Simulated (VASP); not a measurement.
# Electron bands of YSb, by element

YSb (space group Fm3̄m, No. 225), a = 6.165 Å. Computed with LDA in VASP (a plane-wave cutoff of 350 eV and 6 × 6 × 6 k-points). The size of the dots shows how much of each state lies on each element, as shares of the weight projected on atoms.

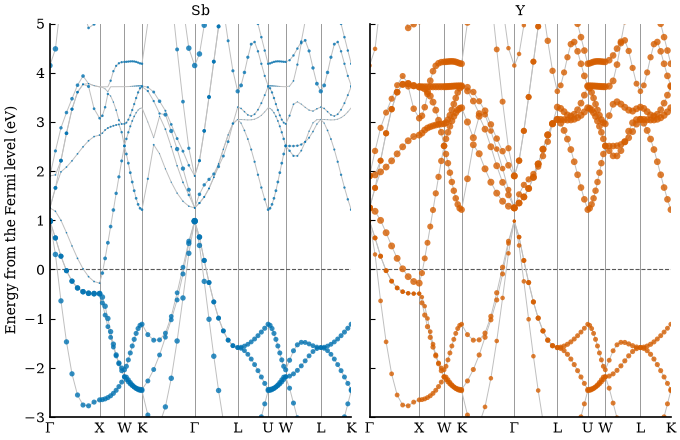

Within 0.3 eV of the Fermi level the states on these lines have 62 % of their weight on Y and 38 % on Sb. The run leaves out spin–orbit coupling, which for Sb splits and shifts bands noticeably.

Measured cost: 15 s on 4 MPI ranks of Intel Xeon Platinum 8259CL at 2.50GHz (Skylake/Cascade Lake), shared host (VASP, SCF and bands, LDA, YSb, 2 atoms, k-mesh 6×6×6, cutoff 350 eV).
